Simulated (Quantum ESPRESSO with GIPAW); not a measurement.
# Strain and the 17O shielding in ZrO2

GIPAW runs (PBEsol, plane-wave PAW from pslibrary 1.0.0 recipes, cutoffs 55 and 330 Ry, one 4×4×6 mesh for all shielding runs; Quantum ESPRESSO with GIPAW, a patched development version; no spin-orbit coupling, no macroscopic shape term) on ZrO2, space group P4_2/mnm before straining. The cell below is strained in the basal plane, with the c axis held, and the atoms are relaxed in pw.x at each strain, zero included.

```
CELL_PARAMETERS angstrom
4.86771 0.00000 0.00000
0.00000 4.86771 0.00000
0.00000 0.00000 3.25880
ATOMIC_POSITIONS crystal
Zr 0.50000 0.50000 0.50000
Zr 0.00000 0.00000 0.00000
O 0.30592 0.69408 0.00000
O 0.80592 0.80592 0.50000
O 0.19408 0.19408 0.50000
O 0.69408 0.30592 0.00000
```

The cell is a computed entry of the Materials Project; it need not be the form that is stable at ambient conditions.

The bonds are those of O (atom 3; bound to Zr3). One row is withheld.

```tsv
strain (%)	mean bond (Å)	σ_iso Zr (ppm)	σ_iso O (ppm)	span O (ppm)
-2	2.0815	1664.75	-186.56	289.4
-1.5	2.0878	1659.19	-189.41	283.8
-1	2.0941	?	?	?
0	2.1067	1640.18	-198.50	267.8
+0.5	2.1131	1633.06	-201.71	262.7
+1	2.1193	1625.89	-204.76	254.9
+2	2.1317	1610.65	-211.01	239.4
```

**Task.** Fit σ_iso of O against strain, judge whether a straight line is enough, and predict the withheld row at -1 %.

1. With n = 6: Σx = 0.000, Σy = -1191.95, Σx² = 11.5000, Σxy = -70.400.

2. Slope b = (nΣxy − ΣxΣy)/(nΣx² − (Σx)²) = -6.12 ppm per %, intercept a = (Σy − bΣx)/n = -198.66 ppm.

3. Residuals (run less line), in the order of the table: -0.15, +0.07, +0.16, +0.01, +0.02, -0.11 ppm. They bend in one sense; the largest is 0.6 % of the range of σ, so a line serves for most purposes and a parabola takes up the rest: σ = -198.56 − 6.132 x − 0.054 x², with residuals of 0.08 ppm or less.

4. At -1 % (inside the fitted range) the line gives -192.54 ppm and the parabola -192.48 ppm.

5. The run gives:

```tsv
strain (%)	mean bond (Å)	σ_iso Zr (ppm)	σ_iso O (ppm)	span O (ppm)
-1	2.0941	1653.24	-192.35	278.4
```

Prediction less run: the line misses by -0.19 ppm, the parabola by -0.13 ppm. By the parabola, a strain of +1 % changes σ of O by -6.19 ppm and one of −1 % by +6.08 ppm; the mean slope is -6.12 ppm per %, or 4.9 ppm for 0.01 Å of mean bond length. The shift moves the opposite way, scaled by the slope of a reference line. Over the table σ of Zr goes from 1664.75 to 1610.65 ppm. Zero strain is the database's lattice with relaxed atoms, not this functional's rest cell, and neither cutoff nor mesh was tested for the slopes. The omitted shape term, common to all sites, changes with strain too. This build of gipaw.x prints that it is not audited and that its numbers are no references by themselves. The relaxations ran on cheaper settings and stop at small residual forces, which adds noise that small residuals can't be told from. 17O is quadrupolar, so a real line also moves with the field gradient, which is not computed here. pw.x warned of eigenvalues not converged in some cycles of these runs, which then met the threshold.

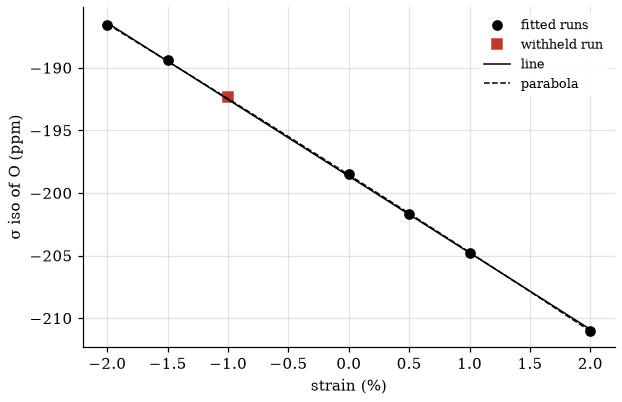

σ_iso of O against strain.

Wall times in the study that this comes from, which may hold more runs than are used here (PBEsol, ZrO2, 6 atoms), all on 4 MPI ranks of Arm Neoverse V1, shared host:

| program | run | k-mesh | cutoff | runs | wall time |
| --- | --- | --- | --- | --- | --- |
| Quantum ESPRESSO's pw.x | SCF | 4×4×6 | 55 Ry | 8 | 57 to 95 s each |
| Quantum ESPRESSO's pw.x | relaxation of atoms | 3×3×5 | 50 Ry | 1 | 88 s |
| Quantum ESPRESSO's gipaw.x | NMR shieldings | 4×4×6 | 55 Ry | 7 | 6.4 to 6.8 min each |
| Quantum ESPRESSO's pw.x | relaxation of atoms | 4×4×6 | 50 Ry | 6 | 69 s to 1.8 min each |

Each time is that of one step. Some steps read the files of earlier runs, which need not all be listed here.

[Banner, clock, file and message-heading lines were taken out of the pw.x and gipaw.x logs.]

[Logs are printed without paths, hosts, clocks, repeated set-up lines and the standing remarks that a program may print on its own settings, such as how far it seeks lower states.]

[Hosts, paths, dates, database ids (printed as entryN), source tags and the programs' standing remarks are cut or masked in the printed files.]

[This study's Quantum ESPRESSO runs used a patched development version (8.0dev).]
